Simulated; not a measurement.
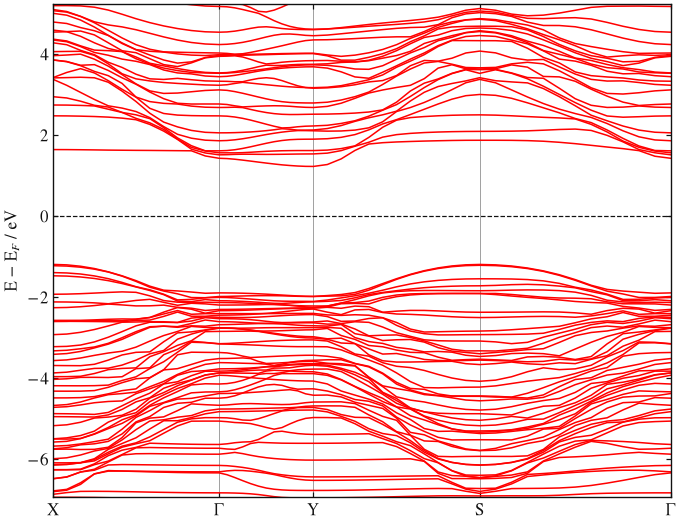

Band structure. Energies are counted from the Fermi level.

System: a (100) slab cut from Ta$_{2}$O$_{5}$ (P2/m), ended by O planes, 21 atoms in the cell.

```xyz
21
Lattice="3.8860 0.0000 0.0000 0.0000 6.8473 0.0000 0.0000 0.0000 24.7553" Properties=species:S:1:pos:R:3 pbc="T T T"
O     0.0000    2.1848    7.5994
O     1.9430    0.1546    7.6932
Ta    0.0000    0.2914    8.1462
O     0.0000    5.1589    8.4572
Ta    0.0000    3.3964    9.0771
O     1.9430    3.2918    9.2799
O     0.0000    0.8522    9.8902
O     0.0000    3.2465   11.1710
O     1.9430    1.1878   11.8133
Ta    0.0000    1.1578   11.9182
O     0.0000    6.1458   12.3776
Ta    0.0000    4.2867   12.8371
O     1.9430    4.2566   12.9420
O     0.0000    2.1979   13.5843
O     0.0000    4.5922   14.8650
O     1.9430    2.1526   15.4754
Ta    0.0000    2.0480   15.6782
O     0.0000    0.2855   16.2981
Ta    0.0000    5.1531   16.6091
O     1.9430    5.2898   17.0621
O     0.0000    3.2596   17.1559
```

Level of theory: DFT PBE, scalar-relativistic, plane waves, PAW, no spin polarisation, 7×4×1 k mesh, 420 eV cutoff, Gaussian smearing of 0.05 eV.

Q: What does the band structure say about the gap?

A: The material is gapped. The gap along this path is 2.42 eV and indirect, from the valence-band top at X to the conduction-band bottom at Y; the smallest direct gap is 2.83 eV, at X.

Q: How much do the top valence band and the lowest conduction band disperse along the path?

A: The top valence band spans 0.8 eV and the lowest conduction band 0.6 eV.

Spin-orbit coupling is left out, which matters for Ta.

Cost: the PBE single point behind this (21 atoms in its input) took 4.4 min (wall time) on 4 threads of Arm Neoverse V2, with a peak memory of 3.7 GiB. Command: `dft run input.yaml --threads 4 --pin off --max-ram 9216MiB --backend cpu --events-out ev --progress --plain --runs-dir out`. The host was shared, so the time is rough. The program was a development build.
